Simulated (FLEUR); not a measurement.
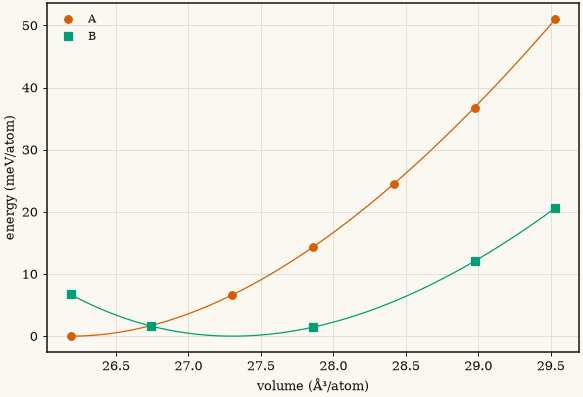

The figure compares two calculations of the energy against volume, each curve from its own zero. The first is for CuI, space group F-43m (No. 216).

The cell holds 2 atoms.

Method: all-electron LAPW DFT, no spin polarisation; energies at scaled volumes of the given cell, shape and fractions fixed, counted from the fit's minimum, third-order Birch-Murnaghan fit (FLEUR MaX-R8.1 (later development tree)). Level: PBEsol.

- k mesh: 8×8×8
- occupations: Fermi–Dirac
- smearing width: 0.05 eV
- potentials: all electron
- program settings: basis FLAPW, kmax 4.54 1/bohr

In the second, the level changes from PBEsol to r2SCAN.

Q: Which of A and B is the second calculation, and what did the change do?

A: B. The equilibrium volume rises from 26.19 to 27.30 Å³/atom (+4.2 %) and the bulk modulus falls from 48.9 to 43.0 GPa (−12 %).

For PBEsol, limits of the calculation: the fit and the printed pressures don't fully agree, or the minimum lies near the end of the range.

V0 and the bulk modulus come from third-order Birch–Murnaghan fits.
